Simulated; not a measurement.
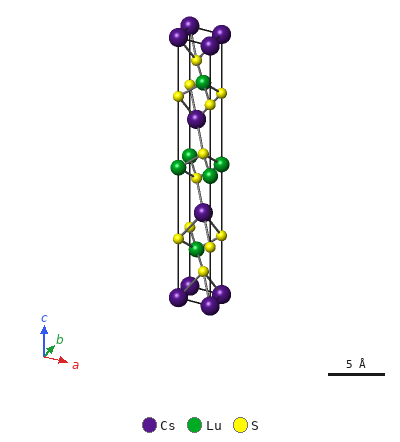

**Figure 1.** The structure (ball-and-stick view of the cell 3 times as large as that of the calculation, set on its symmetry axes, seen slightly off an axis). An atom can appear more than once, as a periodic image.

Phonon calculation, with input and output: CsLuS₂

The run: phonon calculation of CsLuS₂ (4 atoms in the cell). Method and program: DFT, r2SCAN, PAW with the program's default frozen-core files, scalar-relativistic; harmonic phonons by finite displacements, no spin polarisation.

The structure derives from a Materials Project entry. It belongs to a series of runs on one base structure; here: zone-centre phonons by PAW.

### The input
```yaml
crystal:
  lattice:
    - [1.99904388043, 1.15414852249, 8.03617851502]
    - [-1.99904388043, 1.15414852249, 8.03617851502]
    - [0.0, -2.30829704497, 8.03617851502]
  atoms:
    - { symbol: Cs, position: [0.0, 0.0, 0.0] }
    - { symbol: Lu, position: [0.5, 0.5, 0.5] }
    - { symbol: S, position: [0.773779989079, 0.773779989079, 0.773779989079] }
    - { symbol: S, position: [0.226220010921, 0.226220010921, 0.226220010921] }
kpoints:
  mp_grid: { grid: [6, 6, 6] }
scf:
  occupations: { method: fixed }
hamiltonian:
  xc: r2scan
  pseudopotentials: { kind: paw }
phonons:
  supercell: [1, 1, 1]
```

Hardware: 1 thread of AMD EPYC (Zen 3), 32 GiB of memory available, shared host.

Launch command:
```bash
dft run input.yaml --threads 1 --pin off --max-ram 3072MiB --backend cpu --events-out ev --progress --plain --runs-dir out
```

### Output
```
Engine: dft, x86_64-unknown-linux-gnu
Pseudopotentials: kind: paw
Pseudopotential: Cs, paw, valence charge 9, recommended cutoff 500 eV (meta_gga), Cs.paw
Pseudopotential: Lu, paw, valence charge 25, recommended cutoff 500 eV (meta_gga), Lu.paw
Pseudopotential: S, paw, valence charge 6, recommended cutoff 500 eV (meta_gga), S.paw
Functional definition: r2SCAN
  parameter k0 = 0.174
  parameter k1 = 0.065
  parameter a1 = 4.9479
  exchange = r2scan_x(k0 = k0, k1 = k1, a1 = a1)
  correlation = r2scan_c
Crystal: 4 atoms, lattice volume = 111.246 Å³
Basis set: ecut = 500 eV, 2867 PW (Γ), exchange–correlation on 384×384×384 points (216 copies of the dense FFT grid, shifted against one another)
Bands: 28, of which v1, the nominal top of the filled ones, is band 23 counted from 1 (22 counted from 0)
Symmetry: 12 space group operations
k-points: 32 of 216
Non-local potential: Cs, projectors of the file, l = 0: 3, l = 1: 2, l = 2: 2, l = 3: 2
Non-local potential: Lu, projectors of the file, l = 0: 3, l = 1: 2, l = 2: 2, l = 3: 3
Non-local potential: S, projectors of the file, l = 0: 2, l = 1: 2, l = 2: 2
PAW form: soft (Blöchl's): semilocal exchange-correlation on the pseudo side does not see the compensation charge
PAW frozen core: Cs, regenerated for the run's functional (the file was generated under x = pbe(κ = 0.804, μ = 0.2195149727645171), c = pbe(β = 0.06672455060314922))
PAW frozen core: Lu, regenerated for the run's functional (the file was generated under x = pbe(κ = 0.804, μ = 0.2195149727645171), c = pbe(β = 0.06672455060314922))
PAW frozen core: S, regenerated for the run's functional (the file was generated under x = pbe(κ = 0.804, μ = 0.2195149727645171), c = pbe(β = 0.06672455060314922))
PAW one-centre angular grid: Cs, 302 points (default); XC on 160 Gauss nodes
PAW one-centre angular grid: Lu, 974 points (default); XC on 160 Gauss nodes
PAW one-centre angular grid: S, 302 points (default); XC on 160 Gauss nodes
Initial density: superposition of atomic densities (neutral atoms: chi_scale 0, normalization atom), corrected by the library's trained network
Initial wavefunctions: pseudopotential atomic-orbital guess
Functional: x = r2scan, c = r2scan; τ floored in thin density (d = 2e-4 eV/Å³)
SCF iter   1: F=—  HF=-22249.594312 eV  |F-HF|=—  |Δ(HF+E_count)|=         —  Δρ=5.77e-3  dr2=2.59e-2  dr2_τ=2.47e-2  ethr=1.77e-3  ⟨swp⟩=4.7  Hψ=3271  notcnv=0  defer=81
preconditioner: auto → Resta (q_TF=auto, 2.355 Å⁻¹)  ε∞=5.2  [insulator: Δε(μ)=2.461 eV  Ē_g=10.640 eV  n_scr=30 (ndim 8)  ℏωp=21.7 eV  f_vac=0.025  ε∞_Penn≈5.2]
SCF iter   2: F=—  HF=-22249.623378 eV  |F-HF|=—  |Δ(HF+E_count)|=   2.91e-2  Δρ=4.10e-3  dr2=1.36e-2  dr2_τ=2.88e-3  ethr=5.63e-5  ⟨swp⟩=3.6  Hψ=2174  notcnv=0  defer=91
SCF iter   3: F=—  HF=-22249.613257 eV  |F-HF|=—  |Δ(HF+E_count)|=   1.01e-2  Δρ=2.28e-3  dr2=4.31e-3  dr2_τ=1.75e-4  ethr=2.97e-5  ⟨swp⟩=3.0  Hψ=1729  notcnv=0  defer=92
SCF iter   4: F=—  HF=-22249.612867 eV  |F-HF|=—  |Δ(HF+E_count)|=   3.90e-4  Δρ=3.31e-4  dr2=1.76e-4  dr2_τ=2.04e-5  ethr=9.38e-6  ⟨swp⟩=3.0  Hψ=2009  notcnv=0  defer=92
SCF iter   5: F=—  HF=-22249.612875 eV  |F-HF|=—  |Δ(HF+E_count)|=   7.57e-6  Δρ=1.39e-4  dr2=3.15e-5  dr2_τ=8.13e-7  ethr=3.82e-7  ⟨swp⟩=2.0  Hψ=1056  notcnv=0  defer=89
SCF iter   6: F=—  HF=-22249.612884 eV  |F-HF|=—  |Δ(HF+E_count)|=   9.38e-6  Δρ=3.03e-5  dr2=2.12e-6  dr2_τ=4.74e-8  ethr=6.86e-8  ⟨swp⟩=2.0  Hψ=1600  notcnv=0  defer=36
SCF iter   7: F=—  HF=-22249.612681 eV  |F-HF|=—  |Δ(HF+E_count)|=   2.03e-4  Δρ=8.48e-6  dr2=1.10e-7  dr2_τ=7.42e-9  ethr=4.61e-9  ⟨swp⟩=2.0  Hψ=1472  notcnv=0  defer=33
SCF iter   8: F=—  HF=-22249.612681 eV  |F-HF|=—  |Δ(HF+E_count)|=   2.98e-8  Δρ=2.37e-6  dr2=9.68e-9  dr2_τ=9.31e-10  ethr=2.40e-10  ⟨swp⟩=2.0  Hψ=1580  notcnv=0  defer=33
SCF iter   9: F=—  HF=-22249.612681 eV  |F-HF|=—  |Δ(HF+E_count)|=  7.35e-10  Δρ=5.50e-7  dr2=3.13e-10  dr2_τ=7.43e-11  ethr=2.10e-11  ⟨swp⟩=2.0  Hψ=1465  notcnv=0  defer=33
SCF iter  10: F=-22249.612681 eV  HF=-22249.612681 eV  |F-HF|=7.28e-12  |Δ(HF+E_count)|=  9.46e-11  Δρ=1.87e-7  dr2=4.53e-11  dr2_τ=4.41e-12  ethr=1.00e-12  ⟨swp⟩=11.8  Hψ=5637  notcnv=0
SCF 1 converged in 10 iterations: F = -22249.612681 eV  dr2 = 4.53e-11
  greatest PAW one-centre occupation: 0.996 electrons in one spin orbital (limit 2), on the Lu atom at site 1 (counted from 0), in its partial waves of l = 0
Initial density: handed on by an earlier stage of this run
Initial wavefunctions: those handed on with the density
iter 1 solved again at ethr=1.00e-12 eV; its pass at ethr=3.10e-3 eV (dr2=7.40e-11 eV) is discarded
SCF iter   1: F=—  HF=-22249.612681 eV  |F-HF|=—  |Δ(HF+E_count)|=         —  Δρ=1.86e-7  dr2=4.50e-11  dr2_τ=4.40e-12  ethr=1.00e-12  ⟨swp⟩=2.7  Hψ=3665  notcnv=0
preconditioner: auto → Resta (q_TF=auto, 2.355 Å⁻¹)  ε∞=5.3  [insulator: Δε(μ)=2.427 eV  Ē_g=10.458 eV  n_scr=30 (ndim 8)  ℏωp=21.7 eV  f_vac=0.026  ε∞_Penn≈5.3]
SCF iter   2: F=-22249.612681 eV  HF=-22249.612681 eV  |F-HF|=1.46e-11  |Δ(HF+E_count)|=  1.82e-11  Δρ=1.22e-7  dr2=1.80e-11  dr2_τ=7.80e-13  ethr=1.00e-12  ⟨swp⟩=4.8  Hψ=3372  notcnv=0
SCF 2 converged in 2 iterations: F = -22249.612681 eV  dr2 = 1.80e-11
Symmetry: 2 space group operations
k-points: 68 of 216 (time reversal used)
iter 1 solved again at ethr=7.67e-9 eV; its pass at ethr=3.10e-3 eV (dr2=3.53e-6 eV) is discarded
SCF iter   1: F=—  HF=-22249.612676 eV  |F-HF|=—  |Δ(HF+E_count)|=         —  Δρ=2.65e-5  dr2=1.88e-6  dr2_τ=4.33e-8  ethr=7.67e-9  ⟨swp⟩=3.1  Hψ=9049  notcnv=0  defer=98
preconditioner: auto → Resta (q_TF=auto, 2.355 Å⁻¹)  ε∞=5.3  [insulator: Δε(μ)=2.427 eV  Ē_g=10.460 eV  n_scr=30 (ndim 8)  ℏωp=21.7 eV  f_vac=0.026  ε∞_Penn≈5.3]
SCF iter   2: F=—  HF=-22249.612676 eV  |F-HF|=—  |Δ(HF+E_count)|=   7.59e-8  Δρ=1.19e-5  dr2=4.11e-7  dr2_τ=4.84e-9  ethr=4.09e-9  ⟨swp⟩=2.0  Hψ=2364  notcnv=0  defer=98
SCF iter   3: F=—  HF=-22249.612675 eV  |F-HF|=—  |Δ(HF+E_count)|=   7.49e-8  Δρ=3.49e-6  dr2=1.97e-8  dr2_τ=3.02e-10  ethr=8.93e-10  ⟨swp⟩=2.0  Hψ=2639  notcnv=0  defer=99
SCF iter   4: F=—  HF=-22249.612675 eV  |F-HF|=—  |Δ(HF+E_count)|=   6.23e-9  Δρ=1.12e-6  dr2=1.73e-9  dr2_τ=1.17e-10  ethr=4.29e-11  ⟨swp⟩=2.0  Hψ=3078  notcnv=0  defer=99
SCF iter   5: F=—  HF=-22249.612675 eV  |F-HF|=—  |Δ(HF+E_count)|=  1.46e-10  Δρ=8.61e-7  dr2=7.36e-10  dr2_τ=8.17e-11  ethr=3.77e-12  ⟨swp⟩=2.0  Hψ=3400  notcnv=0  defer=99
SCF iter   6: F=—  HF=-22249.612675 eV  |F-HF|=—  |Δ(HF+E_count)|=  6.98e-10  Δρ=3.88e-7  dr2=1.70e-10  dr2_τ=4.35e-12  ethr=1.60e-12  ⟨swp⟩=2.0  Hψ=3118  notcnv=0  defer=99
SCF iter   7: F=—  HF=-22249.612675 eV  |F-HF|=—  |Δ(HF+E_count)|=  1.06e-10  Δρ=9.35e-8  dr2=1.05e-11  dr2_τ=3.27e-13  ethr=1.00e-12  ⟨swp⟩=3.0  Hψ=3876  notcnv=0  defer=99
SCF iter   8: F=-22249.612675 eV  HF=-22249.612675 eV  |F-HF|=7.28e-12  |Δ(HF+E_count)|=  3.64e-12  Δρ=1.35e-8  dr2=2.74e-13  dr2_τ=1.14e-14  ethr=1.00e-12  ⟨swp⟩=6.0  Hψ=9206  notcnv=0
SCF 3 converged in 8 iterations: F = -22249.612675 eV  dr2 = 2.74e-13
iter 1 solved again at ethr=1.41e-8 eV; its pass at ethr=3.10e-3 eV (dr2=6.50e-6 eV) is discarded
SCF iter   1: F=—  HF=-22249.612855 eV  |F-HF|=—  |Δ(HF+E_count)|=         —  Δρ=6.72e-5  dr2=5.56e-6  dr2_τ=3.52e-7  ethr=1.41e-8  ⟨swp⟩=3.0  Hψ=9649  notcnv=0  defer=157
preconditioner: auto → Resta (q_TF=auto, 2.355 Å⁻¹)  ε∞=5.3  [insulator: Δε(μ)=2.427 eV  Ē_g=10.460 eV  n_scr=30 (ndim 8)  ℏωp=21.7 eV  f_vac=0.025  ε∞_Penn≈5.3]
SCF iter   2: F=—  HF=-22249.612855 eV  |F-HF|=—  |Δ(HF+E_count)|=   4.39e-7  Δρ=3.56e-5  dr2=1.52e-6  dr2_τ=5.13e-8  ethr=1.21e-8  ⟨swp⟩=2.0  Hψ=2232  notcnv=0  defer=68
SCF iter   3: F=—  HF=-22249.612660 eV  |F-HF|=—  |Δ(HF+E_count)|=   1.96e-4  Δρ=6.42e-6  dr2=5.85e-8  dr2_τ=1.56e-9  ethr=3.31e-9  ⟨swp⟩=2.0  Hψ=3060  notcnv=0  defer=68
SCF iter   4: F=—  HF=-22249.612660 eV  |F-HF|=—  |Δ(HF+E_count)|=   3.56e-8  Δρ=2.04e-6  dr2=5.03e-9  dr2_τ=6.25e-10  ethr=1.27e-10  ⟨swp⟩=2.0  Hψ=3331  notcnv=0  defer=68
SCF iter   5: F=—  HF=-22249.612660 eV  |F-HF|=—  |Δ(HF+E_count)|=   2.84e-9  Δρ=1.63e-6  dr2=2.25e-9  dr2_τ=2.93e-10  ethr=1.09e-11  ⟨swp⟩=2.0  Hψ=3400  notcnv=0  defer=68
SCF iter   6: F=—  HF=-22249.612660 eV  |F-HF|=—  |Δ(HF+E_count)|=   3.57e-9  Δρ=4.12e-7  dr2=2.07e-10  dr2_τ=1.90e-11  ethr=4.89e-12  ⟨swp⟩=2.0  Hψ=3400  notcnv=0  defer=68
SCF iter   7: F=—  HF=-22249.612660 eV  |F-HF|=—  |Δ(HF+E_count)|=  4.37e-11  Δρ=1.09e-7  dr2=2.00e-11  dr2_τ=5.62e-13  ethr=1.00e-12  ⟨swp⟩=2.7  Hψ=3490  notcnv=0  defer=68
SCF iter   8: F=-22249.612660 eV  HF=-22249.612660 eV  |F-HF|=7.28e-12  |Δ(HF+E_count)|=  7.28e-12  Δρ=2.81e-8  dr2=9.44e-13  dr2_τ=6.34e-14  ethr=1.00e-12  ⟨swp⟩=6.0  Hψ=9119  notcnv=0
SCF 4 converged in 8 iterations: F = -22249.612660 eV  dr2 = 9.44e-13
iter 1 solved again at ethr=2.27e-8 eV; its pass at ethr=3.10e-3 eV (dr2=1.04e-5 eV) is discarded
SCF iter   1: F=—  HF=-22249.612866 eV  |F-HF|=—  |Δ(HF+E_count)|=         —  Δρ=4.91e-5  dr2=3.97e-6  dr2_τ=1.91e-7  ethr=2.27e-8  ⟨swp⟩=3.0  Hψ=8044  notcnv=0  defer=95
preconditioner: auto → Resta (q_TF=auto, 2.355 Å⁻¹)  ε∞=5.3  [insulator: Δε(μ)=2.426 eV  Ē_g=10.460 eV  n_scr=30 (ndim 8)  ℏωp=21.7 eV  f_vac=0.025  ε∞_Penn≈5.3]
SCF iter   2: F=—  HF=-22249.612666 eV  |F-HF|=—  |Δ(HF+E_count)|=   2.00e-4  Δρ=2.63e-5  dr2=1.06e-6  dr2_τ=2.35e-8  ethr=8.63e-9  ⟨swp⟩=2.0  Hψ=2244  notcnv=0  defer=68
SCF iter   3: F=—  HF=-22249.612665 eV  |F-HF|=—  |Δ(HF+E_count)|=   4.06e-8  Δρ=5.36e-6  dr2=3.88e-8  dr2_τ=1.22e-9  ethr=2.31e-9  ⟨swp⟩=2.0  Hψ=3056  notcnv=0  defer=68
SCF iter   4: F=—  HF=-22249.612666 eV  |F-HF|=—  |Δ(HF+E_count)|=   2.14e-8  Δρ=1.42e-6  dr2=3.33e-9  dr2_τ=2.64e-10  ethr=8.43e-11  ⟨swp⟩=2.0  Hψ=3065  notcnv=0  defer=68
SCF iter   5: F=—  HF=-22249.612666 eV  |F-HF|=—  |Δ(HF+E_count)|=  9.31e-10  Δρ=3.52e-7  dr2=1.40e-10  dr2_τ=1.34e-11  ethr=7.24e-12  ⟨swp⟩=2.0  Hψ=3079  notcnv=0  defer=68
SCF iter   6: F=—  HF=-22249.612666 eV  |F-HF|=—  |Δ(HF+E_count)|=  2.87e-10  Δρ=4.61e-7  dr2=1.89e-10  dr2_τ=2.06e-11  ethr=1.00e-12  ⟨swp⟩=2.0  Hψ=3400  notcnv=0  defer=68
SCF iter   7: F=—  HF=-22249.612666 eV  |F-HF|=—  |Δ(HF+E_count)|=  3.13e-10  Δρ=8.21e-8  dr2=8.48e-12  dr2_τ=8.72e-13  ethr=1.00e-12  ⟨swp⟩=2.0  Hψ=3226  notcnv=0  defer=68
SCF iter   8: F=-22249.612666 eV  HF=-22249.612666 eV  |F-HF|=7.28e-12  |Δ(HF+E_count)|=  7.28e-12  Δρ=1.76e-8  dr2=5.02e-13  dr2_τ=2.76e-14  ethr=1.00e-12  ⟨swp⟩=6.0  Hψ=8802  notcnv=0
SCF 5 converged in 8 iterations: F = -22249.612666 eV  dr2 = 5.02e-13
iter 1 solved again at ethr=1.00e-12 eV; its pass at ethr=3.10e-3 eV (dr2=3.79e-10 eV) is discarded
SCF iter   1: F=—  HF=-22249.612665 eV  |F-HF|=—  |Δ(HF+E_count)|=         —  Δρ=5.59e-7  dr2=2.65e-10  dr2_τ=2.37e-9  ethr=1.00e-12  ⟨swp⟩=3.0  Hψ=8510  notcnv=0  defer=68
preconditioner: auto → Resta (q_TF=auto, 2.355 Å⁻¹)  ε∞=5.3  [insulator: Δε(μ)=2.426 eV  Ē_g=10.458 eV  n_scr=30 (ndim 8)  ℏωp=21.7 eV  f_vac=0.026  ε∞_Penn≈5.3]
SCF iter   2: F=—  HF=-22249.612665 eV  |F-HF|=—  |Δ(HF+E_count)|=  3.93e-10  Δρ=3.56e-7  dr2=1.25e-10  dr2_τ=1.65e-11  ethr=1.00e-12  ⟨swp⟩=2.0  Hψ=3186  notcnv=0  defer=68
SCF iter   3: F=—  HF=-22249.612665 eV  |F-HF|=—  |Δ(HF+E_count)|=  2.18e-11  Δρ=1.97e-7  dr2=4.28e-11  dr2_τ=1.95e-12  ethr=1.00e-12  ⟨swp⟩=2.0  Hψ=2312  notcnv=0  defer=68
SCF iter   4: F=-22249.612665 eV  HF=-22249.612665 eV  |F-HF|=1.09e-11  |Δ(HF+E_count)|=  1.82e-11  Δρ=5.22e-8  dr2=3.42e-12  dr2_τ=4.63e-12  ethr=1.00e-12  ⟨swp⟩=5.2  Hψ=9593  notcnv=0
SCF 6 converged in 4 iterations: F = -22249.612665 eV  dr2 = 3.42e-12
SCF converged after 2 iterations
Free energy (F): -22249.612681 eV
Harris-Foulkes:  -22249.612681 eV  (|F-HF|=1.46e-11)
Internal energy: -22249.612681 eV  (E = F + TS)
E sigma→0 (E₀):  -22249.612681 eV
Fermi energy:    7.300522 eV
--- Per-component energies (eV) ---
  E_band       = -146.355825
  E_kinetic    = 776.745305
  E_local      = -9916.788856  (includes V_loc(G=0)·N_el)
  E_nonlocal   = 655.040781
  E_hartree    = 4297.716185
  E_xc         = -563.798360
  E_vxc        = -622.717973  (∫ρ·V_xc dr)
  E_paw        = -13695.075467  (= ΣΔE_a)
  E_vpaw       = 334.720265  (= ΣTr[D̂ρ^β])
  E_aug_tail   = 0.000016  (compensation charges beyond the density's cutoff)
  E_vtau       = 31.212478  (kinetic-family band-sum trace: ∫τ·v_τ [+ j·A + Jᵃ·Aᵃ] dr)
  E_ewald      = -3803.960153
  E_core_change = 0.507869  (= ΣΔE_core)
  E_smearing   = -0.000000  (= −TS)
  E_closure    = 0.000000  (closes the sum)
  Σ components = -22249.612681   (vs F -22249.612681, Δ=0.00e0)
--- Forces (eV/Å), atoms counted from 1 ---
  atom   1  Cs    -0.00000000     0.00000000     0.00000000
  atom   2  Lu    -0.00000000     0.00000000     0.00000000
  atom   3  S      0.00000000    -0.00000000    -0.00015736
  atom   4  S      0.00000000     0.00000000     0.00015736
  max |Σ_I F_I| component: 8.55e-31 eV/Å
--- Band table (eV; the first three rows and the last of 32) ---
  k-point 0: bands = ["-49.2192", "-19.3019", "-19.1866", "-19.1866", "-14.6545", "-4.8342", "-4.1569", "-0.7052", "-0.4585", "-0.4585", "3.6229", "3.6229", "3.6539", "3.6733", "3.6871", "3.6871", "3.7207", "4.2268", "5.5720", "5.5720", "7.1826", "7.3005", "7.3005", "10.6015", "11.4769", "11.4769", "11.5470", "13.0720"]
  k-point 1: bands = ["-49.2185", "-19.2957", "-19.2157", "-19.1928", "-14.6024", "-4.6624", "-4.1208", "-0.8787", "-0.7321", "-0.5530", "3.6192", "3.6316", "3.6554", "3.6710", "3.6766", "3.6862", "3.7075", "4.5316", "5.3524", "5.6648", "6.2999", "6.9845", "7.0766", "11.0113", "11.4243", "12.0477", "12.2869", "12.6020"]
  k-point 2: bands = ["-49.2172", "-19.2848", "-19.2715", "-19.2052", "-14.4949", "-4.3130", "-4.0522", "-1.5577", "-0.7745", "-0.7325", "3.6321", "3.6402", "3.6445", "3.6720", "3.6846", "3.6894", "3.6919", "4.4677", "4.9641", "5.6817", "5.8179", "6.5119", "6.6676", "10.5675", "11.2333", "12.4842", "12.9521", "13.6386"]
  k-point 31: bands = ["-49.2192", "-19.3019", "-19.1866", "-19.1866", "-14.6541", "-4.9825", "-3.9163", "-0.8885", "-0.4588", "-0.4588", "3.6222", "3.6222", "3.6269", "3.6733", "3.6870", "3.6870", "3.7207", "4.7407", "5.6050", "5.6050", "6.4887", "7.2255", "7.2255", "10.9359", "11.5573", "11.5573", "11.5780", "13.2337"]
--- Phonons: 4 displaced members + reference (amplitude 0.0025 Å, Σ member SCF iterations 28) ---
  symmetry images taken by strict's conditions (phonons.symmetry_images: auto; settled by no image being taken that strict refuses)
  ASR residual: 5.811e-4 → 0.000e0 eV/Å²; symmetrization residual: 1.794e-4 eV/Å²
  largest component of a force at the reference: 1.6e-4 eV/Å
  ASR residual per site (eV/Å²): 1.63e-4 5.81e-4 5.39e-5 5.39e-5
  Γ frequencies (cm⁻¹): 0.00 0.00 0.00 56.01 56.01 102.78 170.99 170.99 214.92 214.92 235.25 284.30
  density of states and harmonic sums: on the 18×18×18 q-mesh, interpolated from the force constants of a 1×1×1 supercell (no non-analytic term)
  largest difference from the sums on the solved wave vectors: F 6.28e-1 eV, S 8.86e-4 and C_V 2.58e-4 eV/K
  zero-point energy: 0.104288 eV/cell   skipped modes (ω ≤ 0): 3   left out of the sums: 4.29e-5 of the cell's modes: C_V's classical limit lies that fraction below 3 k_B per atom; for a crystal, a wire or a layer, F and S can be off by more, and a phonons.interpolated_qmesh denser along its periods is the remedy for the sampling
```

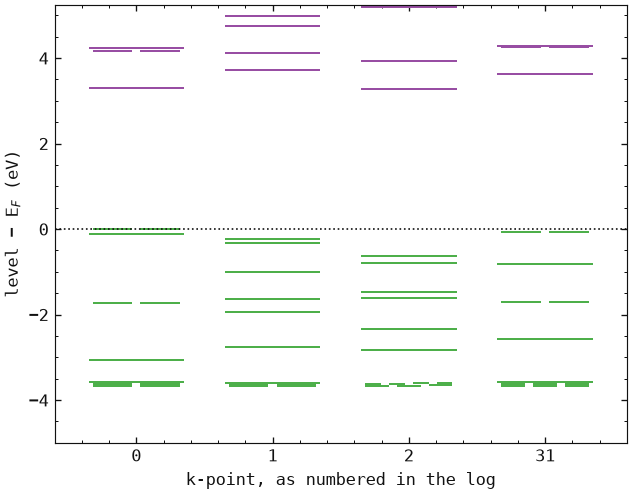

**Figure 2.** Kohn–Sham levels near the Fermi level (dotted) at the few k-points that the log prints; levels within 0.02 eV of each other stand side by side. Among these points the highest filled and lowest empty levels are 3.27 eV apart; the gap on the full mesh, 2.43 eV, has an edge at a point that isn't printed.

### Summary

```csv
quantity,value
outcome,converged
space group (tolerance 0.01 Å),R-3m (166)
electrons treated,46
free energy,−22249.6127 eV
Fermi energy,7.301 eV
gap on the k-point mesh,2.43 eV
largest force (length of the vector),under 0.001 eV/Å
wall time,15 min
peak memory,2.7 GiB
```
